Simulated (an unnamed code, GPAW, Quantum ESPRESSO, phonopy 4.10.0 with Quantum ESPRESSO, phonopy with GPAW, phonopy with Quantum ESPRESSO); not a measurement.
## BeSe: heat capacity C_V against temperature, fitted and tested on a withheld row

The database entry behind the starting cell differs from later determinations by our own check (about 1.3 % short), so it need not match the best structure at ambient conditions.

System: BeSe, 1 Be and 1 Se in the cell, space group F-43m. Cell as run: a = 3.593, b = 3.593, c = 3.593 Å, angles 60.0, 60.0, 60.0°, 2 atoms.

Method: DFT LDA, scalar-relativistic, plane waves, PseudoDojo norm-conserving pseudopotentials (phonopy 4.10.0 with Quantum ESPRESSO 7.5). Settings shared by all rows: X LDA, P PseudoDojo norm-conserving, cutoff 78 Ry, smearing width 0.002 Ry, 4×4×4 k-mesh, own relaxed cell on, 2×2×2 supercell, displacement 0.01 Å, n displaced cells 2. These are harmonic frequencies at zero temperature: anharmonic shifts and linewidths and thermal expansion are left out. The q mesh stands for a supercell only 7.2 Å across, so branches between the solved wavevectors are rough.

Harmonic thermodynamic functions per atom, summed by phonopy over a mesh off the zone centre; melting is ignored.

Results; the value marked ? is withheld:

| temperature (K) | heat capacity C_V (J/mol-atom/K) |
| --- | --- |
| 0 | 0.00 |
| 50 | 4.02 |
| 100 | 9.08 |
| 200 | 15.50 |
| 300 | 19.39 |
| 400 | 21.44 |
| 500 | ? |
| 600 | 23.24 |
| 700 | 23.67 |
| 800 | 23.96 |
| 900 | 24.16 |
| 1000 | 24.30 |

**Question.** Choose a law, fit it, and give the withheld heat capacity C_V (temperature = 500 K).

**Law.** At high temperature the harmonic heat capacity approaches 3R as C_V = 3R (1 − Θ²/20T² + b/T⁴), a parabola in 1/T², with Θ the second-moment Debye temperature. Only rows above 0.85 × 3R are used. In symbols, C_V = c0 + c1 w + c2 w², w = 10⁴/T², with heat capacity C_V in J/mol-atom/K.

**Fit.** Least squares on 6 rows gives c0 = 24.9423, c1 = -65.3826 and c2 = 149.501.

| temperature (K) | w | computed | fit | computed − fit |
| --- | --- | --- | --- | --- |
| 400 | 0.0625 | 21.44 | 21.440 | 0.000 |
| 600 | 0.027778 | 23.24 | 23.241 | -0.001 |
| 700 | 0.020408 | 23.67 | 23.670 | 0.000 |
| 800 | 0.015625 | 23.96 | 23.957 | 0.003 |
| 900 | 0.012346 | 24.16 | 24.158 | 0.002 |
| 1000 | 0.01 | 24.30 | 24.303 | -0.003 |

The intercept, 24.94, stands against 3R = 24.94 J/(mol K). From the linear term, Θ = √(−20 × 10⁴ c1 / c0) = 724 K.

**Prediction.** At temperature = 500 K, w = 0.04, so the law predicts 22.566 J/mol-atom/K. The computed value is 22.57 J/mol-atom/K, within one unit of its last digit of the prediction. The row lies between fitted rows, so this is an interpolation. The miss is of the size of the rounding of the printed values.

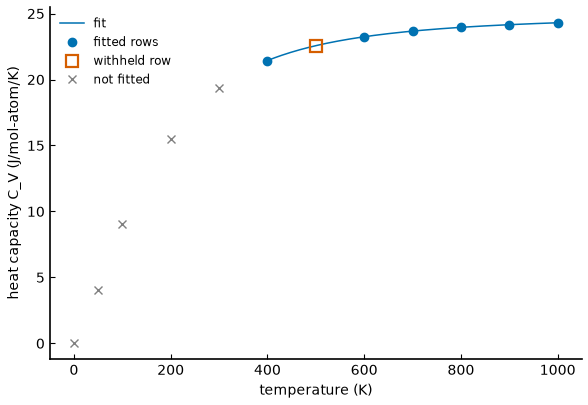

The rows, the fitted law and the withheld row.

Cost of the run (Quantum ESPRESSO, forces on displaced supercells, LDA, BeSe, 2 atoms in the unit cell, k-mesh 4×4×4, supercell 2×2×2): 9.5 min of wall time on 4 threads of Intel Xeon at 2.60GHz (Ice Lake), shared host.

[Hosts, paths, dates, database ids (printed as entryN), source tags and the programs' standing remarks are cut or masked in the printed files.]
